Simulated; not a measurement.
# Preparing ThGeO4 (I4_1/amd) as a host crystal, part 3 of 3

Aim: the runs on the perfect crystal ThGeO4 (I4_1/amd) that a defect calculation needs first.

Plane-wave PAW DFT, r2SCAN; relaxation of the host's cell and atoms (the session's first sound run).

So far: Set-up; Host cell relaxation; Primitive cell on a dense mesh; Self-consistent run; Defect free supercell relaxed from its symmetric sites.

## 6. Defect free supercell relaxed from displaced atoms

This step: plane-wave PAW DFT, r2SCAN; relaxation of the defect-free supercell from random displacements, a test of the host's stability.

The input, pristine.rattled/input.yaml:

```yaml
crystal:
  lattice:
    - [0.0, 7.2586316129, 6.5556855398]
    - [7.2586316129, 0.0, 6.5556855398]
    - [7.2586316129, 7.2586316129, 0.0]
  atoms:
    - { symbol: Th, position: [0.0, 0.0, 0.5] }
    - { symbol: Th, position: [0.25, 0.25, 0.75] }
    - { symbol: Th, position: [0.5, 0.5, 0.0] }
    - { symbol: Th, position: [0.75, 0.75, 0.25] }
    - { symbol: Th, position: [0.125, 0.625, 0.375] }
    - { symbol: Th, position: [0.375, 0.875, 0.625] }
    - { symbol: Th, position: [0.625, 0.125, 0.875] }
    - { symbol: Th, position: [0.875, 0.375, 0.125] }
    - { symbol: Ge, position: [0.125, 0.625, 0.875] }
    - { symbol: Ge, position: [0.375, 0.875, 0.125] }
    - { symbol: Ge, position: [0.625, 0.125, 0.375] }
    - { symbol: Ge, position: [0.875, 0.375, 0.625] }
    - { symbol: Ge, position: [0.0, 0.0, 0.0] }
    - { symbol: Ge, position: [0.25, 0.25, 0.25] }
    - { symbol: Ge, position: [0.5, 0.5, 0.5] }
    - { symbol: Ge, position: [0.75, 0.75, 0.75] }
    - { symbol: O, position: [0.0024001635, 0.8206422351, 0.1793577649] }
    - { symbol: O, position: [0.2524001635, 0.0706422351, 0.4293577649] }
    - { symbol: O, position: [0.5024001635, 0.3206422351, 0.6793577649] }
    - { symbol: O, position: [0.7524001635, 0.5706422351, 0.9293577649] }
    - { symbol: O, position: [0.1274001635, 0.4456422351, 0.8725998365] }
    - { symbol: O, position: [0.3774001635, 0.6956422351, 0.1225998365] }
    - { symbol: O, position: [0.6274001635, 0.9456422351, 0.3725998365] }
    - { symbol: O, position: [0.8774001635, 0.1956422351, 0.6225998365] }
    - { symbol: O, position: [0.1956422351, 0.8774001635, 0.3043577649] }
    - { symbol: O, position: [0.4456422351, 0.1274001635, 0.5543577649] }
    - { symbol: O, position: [0.6956422351, 0.3774001635, 0.8043577649] }
    - { symbol: O, position: [0.9456422351, 0.6274001635, 0.0543577649] }
    - { symbol: O, position: [0.0706422351, 0.2524001635, 0.2475998365] }
    - { symbol: O, position: [0.3206422351, 0.5024001635, 0.4975998365] }
    - { symbol: O, position: [0.5706422351, 0.7524001635, 0.7475998365] }
    - { symbol: O, position: [0.8206422351, 0.0024001635, 0.9975998365] }
    - { symbol: O, position: [0.2475998365, 0.4293577649, 0.2524001635] }
    - { symbol: O, position: [0.4975998365, 0.6793577649, 0.5024001635] }
    - { symbol: O, position: [0.7475998365, 0.9293577649, 0.7524001635] }
    - { symbol: O, position: [0.9975998365, 0.1793577649, 0.0024001635] }
    - { symbol: O, position: [0.1225998365, 0.8043577649, 0.6956422351] }
    - { symbol: O, position: [0.3725998365, 0.0543577649, 0.9456422351] }
    - { symbol: O, position: [0.6225998365, 0.3043577649, 0.1956422351] }
    - { symbol: O, position: [0.8725998365, 0.5543577649, 0.4456422351] }
    - { symbol: O, position: [0.0543577649, 0.3725998365, 0.6274001635] }
    - { symbol: O, position: [0.3043577649, 0.6225998365, 0.8774001635] }
    - { symbol: O, position: [0.5543577649, 0.8725998365, 0.1274001635] }
    - { symbol: O, position: [0.8043577649, 0.1225998365, 0.3774001635] }
    - { symbol: O, position: [0.1793577649, 0.9975998365, 0.8206422351] }
    - { symbol: O, position: [0.4293577649, 0.2475998365, 0.0706422351] }
    - { symbol: O, position: [0.6793577649, 0.4975998365, 0.3206422351] }
    - { symbol: O, position: [0.9293577649, 0.7475998365, 0.5706422351] }
basis:
  ecutwfc: 500
  xc_grid: 2
hamiltonian:
  xc: r2scan
kpoints:
  mp_grid: { grid: [1, 1, 1] }
scf:
  occupations: { method: fermi_dirac, width: 0.01 }
  max_iter: 80
output:
  forces: true
relax:
  f_tol: 0.01
  max_steps: 120
  random_displacement: { amplitude: 0.08, seed: 8117 }
checkpoint:
  write: "../pristine.rattled.run"
  compress: false
  write_wavefunctions: false
  write_every: 100000
```

Launch:

```bash
> dft run input.yaml --threads 4 --pin off --max-ram 7536MiB --backend cpu --events-out ev --progress --plain --runs-dir out
```

Numbers of over 12 decimals in the logs are rounded to 6 here.

The log of the run:

```text
[...]
Crystal: 48 atoms, lattice volume = 690.808 Å³
Basis set: ecut = 500 eV, 17567 PW (Γ), exchange–correlation on 144×144×150 points (8 copies of the dense FFT grid, shifted against one another)
Bands: 248, of which v1, the nominal top of the filled ones, is band 200 counted from 1 (199 counted from 0)
Symmetry: 1 space group operations
k-points: 1
[...]
SCF iter   1: F=—  HF=-158632.314648 eV  |F-HF|=—  |Δ(HF+E_count)|=         —  Δρ=1.14e-2  dr2=1.06e0  dr2_τ=2.60e0  ethr=1.77e-3  ⟨swp⟩=7.0  Hψ=976  notcnv=0
[...]
SCF iter   8: F=-158633.199582 eV  HF=-158633.199581 eV  |F-HF|=5.39e-8  |Δ(HF+E_count)|=   1.24e-6  Δρ=8.48e-6  dr2=5.11e-7  dr2_τ=2.30e-8  ethr=6.25e-10  ⟨swp⟩=4.0  Hψ=730  notcnv=0
SCF 1 converged in 8 iterations: F = -158633.199582 eV  dr2 = 5.11e-7
[...]
relax step   1: F+E_penalty+E_count = -158633.19958154 eV  Δ(F+E_penalty+E_count) = +0.000e0 eV  max|allowed force component| = 6.556e0 eV/Å  Δτ_max = 0.0000 Å  (8 SCF iters, dr2 threshold 2.50e-6 eV, accepted)
[...]
relax step   2: F+E_penalty+E_count = -158634.84926589 eV  Δ(F+E_penalty+E_count) = -1.650e0 eV  max|allowed force component| = 3.027e0 eV/Å  Δτ_max = 0.1948 Å  (7 SCF iters, dr2 threshold 1.00e-4 eV, accepted)
relax step   3: F+E_penalty+E_count = -158635.78909490 eV  Δ(F+E_penalty+E_count) = -9.398e-1 eV  max|allowed force component| = 6.295e-2 eV/Å  Δτ_max = 0.1173 Å  (6 SCF iters, dr2 threshold 1.00e-4 eV, accepted)
relax step   4: F+E_penalty+E_count = -158635.78910534 eV  Δ(F+E_penalty+E_count) = -1.044e-5 eV  max|allowed force component| = 6.287e-2 eV/Å  Δτ_max = 0.0000 Å  (5 SCF iters, accepted)
relax step   5: F+E_penalty+E_count = -158635.79124979 eV  Δ(F+E_penalty+E_count) = -2.144e-3 eV  max|allowed force component| = 1.448e-3 eV/Å  Δτ_max = 0.0101 Å  (6 SCF iters, dr2 threshold 2.47e-7 eV, accepted)
[...]
SCF iter   2: F=-158635.791250 eV  HF=-158635.791250 eV  |F-HF|=1.78e-8  |Δ(HF+E_count)|=   9.81e-9  Δρ=1.96e-6  dr2=2.34e-8  dr2_τ=3.17e-9  ethr=2.50e-11  ⟨swp⟩=2.0  Hψ=792  notcnv=0
SCF 6 converged in 2 iterations: F = -158635.791250 eV  dr2 = 2.34e-8
relax step   6: F+E_penalty+E_count = -158635.79124983 eV  Δ(F+E_penalty+E_count) = -4.462e-8 eV  max|allowed force component| = 1.408e-3 eV/Å  Δτ_max = 0.0000 Å  (2 SCF iters, accepted)
[...]
SCF iter   2: F=-158635.791250 eV  HF=-158635.791250 eV  |F-HF|=8.03e-9  |Δ(HF+E_count)|=   1.22e-8  Δρ=1.19e-6  dr2=1.01e-8  dr2_τ=3.84e-10  ethr=5.85e-12  ⟨swp⟩=3.0  Hψ=494  notcnv=0
SCF 7 converged in 2 iterations: F = -158635.791250 eV  dr2 = 1.01e-8
SCF converged after 2 iterations
Free energy (F): -158635.791250 eV
[...]
Internal energy: -158635.791250 eV  (E = F + TS)
E sigma→0 (E₀):  -158635.791250 eV
Fermi energy:    9.678082 eV
[...]
--- Forces (eV/Å), atoms counted from 1 ---
  atom   1  Th     0.00120679    -0.00115414    -0.00049046
  atom   2  Th     0.00083935     0.00012920     0.00085393
  atom   3  Th     0.00053859    -0.00068244    -0.00039397
  atom   4  Th     0.00079262     0.00088273    -0.00008601
  atom   5  Th     0.00036198     0.00074993    -0.00044640
  atom   6  Th    -0.00068470     0.00019006    -0.00010211
  atom   7  Th     0.00098980     0.00081670     0.00002694
  atom   8  Th     0.00073552    -0.00043136    -0.00021188
  atom   9  Ge     0.00025937     0.00042070    -0.00024387
  atom  10  Ge     0.00074103     0.00069774    -0.00021988
  atom  11  Ge    -0.00048543    -0.00063997    -0.00101327
  atom  12  Ge    -0.00010342     0.00089033    -0.00075722
  atom  13  Ge    -0.00039787    -0.00070839    -0.00005430
  atom  14  Ge    -0.00129681    -0.00051315     0.00077872
  atom  15  Ge    -0.00027479     0.00127661     0.00040407
  atom  16  Ge     0.00048421    -0.00136934    -0.00021955
  atom  17  O     -0.00042758    -0.00015760    -0.00030387
  atom  18  O     -0.00002947    -0.00136179     0.00034501
  atom  19  O     -0.00010167     0.00020879     0.00007883
  atom  20  O      0.00037320    -0.00102891     0.00073076
  atom  21  O     -0.00019487    -0.00110947     0.00070054
  atom  22  O      0.00070255     0.00035931     0.00000419
  atom  23  O      0.00002649     0.00027141    -0.00021408
  atom  24  O     -0.00030022     0.00115930     0.00104513
  atom  25  O     -0.00129305     0.00052359     0.00003214
  atom  26  O     -0.00022701    -0.00052702     0.00011805
  atom  27  O     -0.00126161     0.00040609     0.00019682
  atom  28  O     -0.00116628    -0.00058018     0.00058728
  atom  29  O     -0.00057434     0.00025061     0.00029344
  atom  30  O     -0.00017540     0.00065213    -0.00046218
  atom  31  O      0.00067008    -0.00007131    -0.00012356
  atom  32  O      0.00006815     0.00045056     0.00053146
  atom  33  O     -0.00106455    -0.00037052     0.00027872
  atom  34  O     -0.00003628     0.00088136    -0.00039917
  atom  35  O     -0.00083684     0.00059351    -0.00041363
  atom  36  O     -0.00089023     0.00007955    -0.00043340
  atom  37  O     -0.00004815     0.00028435     0.00051556
  atom  38  O     -0.00029231     0.00069635    -0.00047080
  atom  39  O     -0.00035171     0.00031549    -0.00049125
  atom  40  O      0.00006780     0.00064857     0.00057011
  atom  41  O     -0.00007758     0.00014199     0.00050921
  atom  42  O     -0.00022483    -0.00091107     0.00016916
  atom  43  O     -0.00012456    -0.00024733    -0.00048664
  atom  44  O      0.00076700    -0.00042096     0.00037002
  atom  45  O      0.00006873     0.00000075    -0.00036472
  atom  46  O      0.00097608    -0.00003395    -0.00069918
  atom  47  O      0.00046633    -0.00002320     0.00024148
  atom  48  O      0.00078839    -0.00068980    -0.00029948
  max |Σ_I F_I| component: 1.02e-3 eV/Å
--- Relaxed structure (6 steps of the walk, 6 accepted, 0 SCFs on fresh bases) ---
  F+E_penalty+E_count = -158635.79124983 eV   max|allowed force component| = 1.408e-3 eV/Å
  atoms:
    - { symbol: Th, position: [0.001087, -0.001081, 0.500594] }
    - { symbol: Th, position: [0.250944, 0.249052, 0.750497] }
    - { symbol: Th, position: [0.501084, 0.498924, 0.000592] }
    - { symbol: Th, position: [0.750942, 0.749061, 0.250490] }
    - { symbol: Th, position: [0.125963, 0.624044, 0.375476] }
    - { symbol: Th, position: [0.376063, 0.873946, 0.625615] }
    - { symbol: Th, position: [0.625960, 0.124045, 0.875471] }
    - { symbol: Th, position: [0.876069, 0.373935, 0.125619] }
    - { symbol: Ge, position: [0.126056, 0.623942, 0.875618] }
    - { symbol: Ge, position: [0.375969, 0.874046, 0.125469] }
    - { symbol: Ge, position: [0.626064, 0.123951, 0.375601] }
    - { symbol: Ge, position: [0.875946, 0.374048, 0.625483] }
    - { symbol: Ge, position: [0.000952, -0.000947, 0.000513] }
    - { symbol: Ge, position: [0.251064, 0.248934, 0.250617] }
    - { symbol: Ge, position: [0.500934, 0.499068, 0.500496] }
    - { symbol: Ge, position: [0.751097, 0.748912, 0.750592] }
    - { symbol: O, position: [0.003403, 0.819771, 0.179820] }
    - { symbol: O, position: [0.253511, 0.069639, 0.429929] }
    - { symbol: O, position: [0.503388, 0.319781, 0.679805] }
    - { symbol: O, position: [0.753533, 0.569623, 0.929906] }
    - { symbol: O, position: [0.128514, 0.444633, 0.873176] }
    - { symbol: O, position: [0.378430, 0.694748, 0.123010] }
    - { symbol: O, position: [0.628479, 0.944691, 0.373106] }
    - { symbol: O, position: [0.878372, 0.194755, 0.623032] }
    - { symbol: O, position: [0.196683, 0.876510, 0.304781] }
    - { symbol: O, position: [0.446777, 0.126396, 0.554916] }
    - { symbol: O, position: [0.696665, 0.376493, 0.804805] }
    - { symbol: O, position: [0.946753, 0.626407, 0.054919] }
    - { symbol: O, position: [0.071754, 0.251405, 0.248168] }
    - { symbol: O, position: [0.321642, 0.501516, 0.498034] }
    - { symbol: O, position: [0.571823, 0.751361, 0.748092] }
    - { symbol: O, position: [0.821670, 0.001496, 0.998032] }
    - { symbol: O, position: [0.248596, 0.428239, 0.253069] }
    - { symbol: O, position: [0.498476, 0.678377, 0.502937] }
    - { symbol: O, position: [0.748582, 0.928257, 0.753017] }
    - { symbol: O, position: [0.998502, 0.178350, 0.002970] }
    - { symbol: O, position: [0.123578, 0.803239, 0.696326] }
    - { symbol: O, position: [0.373508, 0.053358, 0.946181] }
    - { symbol: O, position: [0.623583, 0.303269, 0.196322] }
    - { symbol: O, position: [0.873488, 0.553353, 0.446194] }
    - { symbol: O, position: [0.055250, 0.371553, 0.627959] }
    - { symbol: O, position: [0.305355, 0.621494, 0.878071] }
    - { symbol: O, position: [0.555275, 0.871573, 0.127929] }
    - { symbol: O, position: [0.805398, 0.121443, 0.378032] }
    - { symbol: O, position: [0.180277, 0.996571, 0.821235] }
    - { symbol: O, position: [0.430351, 0.246482, 0.071297] }
    - { symbol: O, position: [0.680261, 0.496564, 0.321230] }
    - { symbol: O, position: [0.930408, 0.746445, 0.571304] }
```

It took 47 s on 4 threads of Arm Neoverse V1, shared host; peak memory 1.2 GiB.

Relaxation path:

| step | energy less that of the first step (eV) | largest force component (eV/Å) |
| --- | --- | --- |
| 1 | 0.0000 | 6.5561 |
| 2 | -1.6497 | 3.0271 |
| 3 | -2.5895 | 0.0630 |
| 4 | -2.5895 | 0.0629 |
| 5 | -2.5917 | 0.0014 |
| 6 | -2.5917 | 0.0014 |

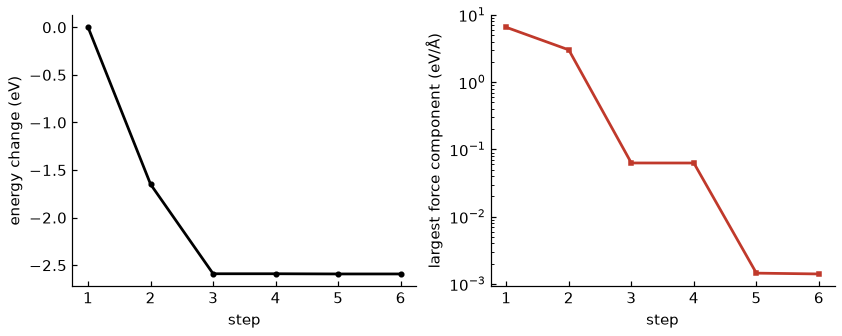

Energy and largest force along the relaxation.

The relaxation ends 54 meV an atom lower than the displaced start, with a largest force component of 0.0014 eV/Å.

## 7. Outcome

```json
{"primitive cell vectors, lengths": "6.090, 6.090, 6.090 Å", "supercell relaxed in its symmetry less the displaced and relaxed one": "0.000 eV", "energy an atom at the zone centre alone less that on the dense mesh": "0.002 eV"}
```

Step 6: The energy fell by 2.592 eV from the randomly displaced start; the atoms end within 0.005 Å of the sites as typed, once the mean shift is taken out. The displaced cell ends within 0.01 eV of the symmetric one relaxed in its symmetry, so no lower structure shows in this supercell. All at zero temperature.

[Logs are printed without paths, hosts, clocks, repeated set-up lines and the standing remarks that a program may print on its own settings, such as how far it seeks lower states.]

[Hosts, paths, dates, database ids (printed as entryN), source tags and the programs' standing remarks are cut or masked in the printed files.]

[Runs of the host that timed out are not shown.]

[For some hosts the program warned that the k-mesh of the response run may be too coarse for force constants and the static dielectric constant; such warnings are not always shown.]
